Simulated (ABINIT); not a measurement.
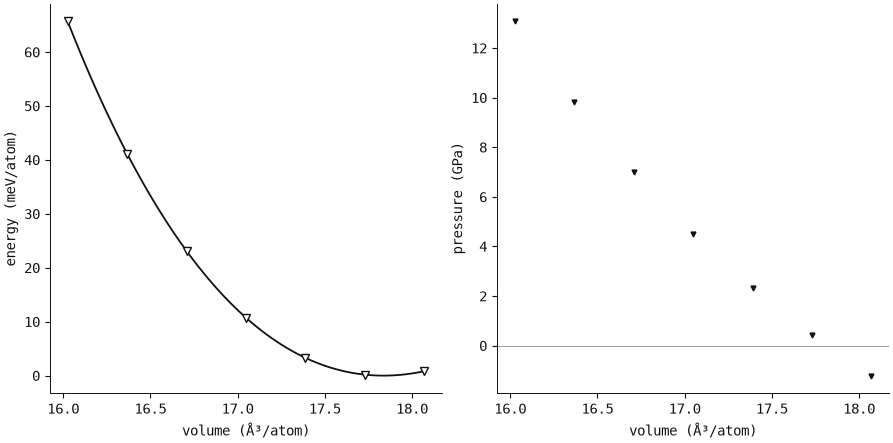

Plotted: energy and pressure against volume for Ag, space group Fm-3m (No. 225).

Cell as given: a = 2.889 Å, b = 2.889 Å, c = 2.889 Å, α = 60.00°, β = 60.00°, γ = 60.00°; 1 atom.

Method: plane-wave DFT, no spin polarisation; energies at scaled volumes of the given cell, shape and fractions fixed, counted from the fit's minimum, third-order Birch-Murnaghan fit (ABINIT 10.8.3). Level: PBE.

- k mesh: 11×11×11
- occupations: Fermi–Dirac
- smearing width: 0.05 eV
- potentials: JTH PAW PBE v2.0
- wave cutoff: 462.6 eV
- program settings: ecut fine grid 925.187 eV

Question: What equilibrium volume and bulk modulus follow from the curve?

Answer: A third-order Birch–Murnaghan fit gives V0 = 17.84 Å³/atom, B0 = 88.6 GPa and B′ = 6.2.

Question: Read off the course of the pressure.

Answer: It falls from 13.08 GPa at volume 16.03 Å³/atom to −1.21 GPa at 18.07 Å³/atom, and changes sign near 17.82 Å³/atom.

Note: pressures at fixed basis lie under the slope of the energies.

Time and hardware: the PBE equation of state behind this took 36 s of wall time on one thread of Arm Neoverse V1. The command was `abinit run.abi > log 2>&1`. The host was shared with other jobs.
